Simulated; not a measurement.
Ti

The calculation's input:

```
crystal:
  lattice:
    - [2.95, 0.0, 0.0]
    - [-1.475, 2.554775, 0.0]
    - [0.0, 0.0, 4.68]
  atoms:
    - { symbol: Ti, position: [0.3333333333333333, 0.6666666666666666, 0.25] }
    - { symbol: Ti, position: [0.6666666666666666, 0.3333333333333333, 0.75] }
basis:
  ecutwfc: 489.804952427784
kpoints:
  mp_grid:
    grid: [14, 14, 8]
hamiltonian:
  xc: pbe
scf:
  occupations:
    method: gaussian
    width: 0.1
output:
  write_density: true
  volumetric_format: npy
  elf: true
  dos:
    de: 0.05
    method:
      smearing:
        sigma: 0.1
    projected: true
  eigenvalues: true
```

Run with:

```sh
python run_report.py
```

Below, planes, directions and counts refer to the conventional cell (a = 2.95 Å, b = 2.95 Å, c = 4.68 Å, α = 90.00°, β = 90.00°, γ = 120.00°).

Space group P6₃/mmc; computed without spin polarisation.

Method: DFT PBE, plane waves, PAW.

**What will maps of the valence pseudo-density and electron localisation function show?**

Ti–Ti (2.95 Å): ρ is about 0.19 e/Å³ halfway; the ELF is about 0.25 at the midpoint: no localised pair shows between them.
The ELF has a maximum of about 0.75 in the space between the atoms, on no atom or two-centre bond.

**Does the calculation give a band gap?**

It is gapless in this calculation (a metal or semimetal).

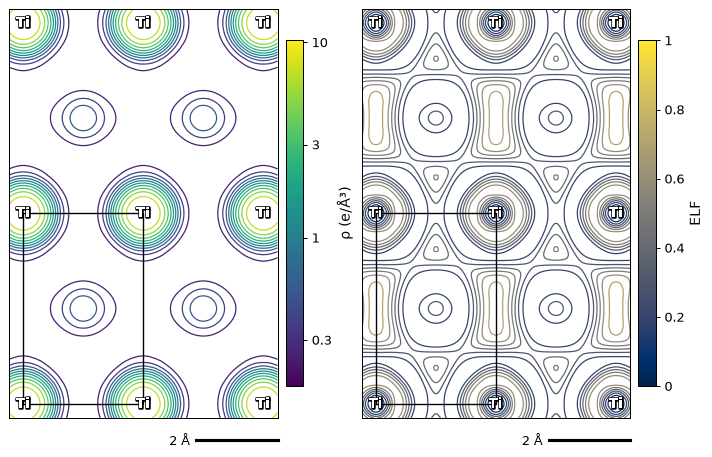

Computed valence pseudo-density and electron localisation function on the (010) plane of the conventional cell, in this order. Atoms just off the plane (Ti, 0.9 Å away) can leave unmarked features too.

The density is the valence pseudo-density of a PAW calculation; it isn't the true density close to the nuclei.

Timing: the run behind this (2 atoms in its input) took 4.8 s of wall time on one thread of Arm Neoverse V1. The host was shared, and the program was a development build.
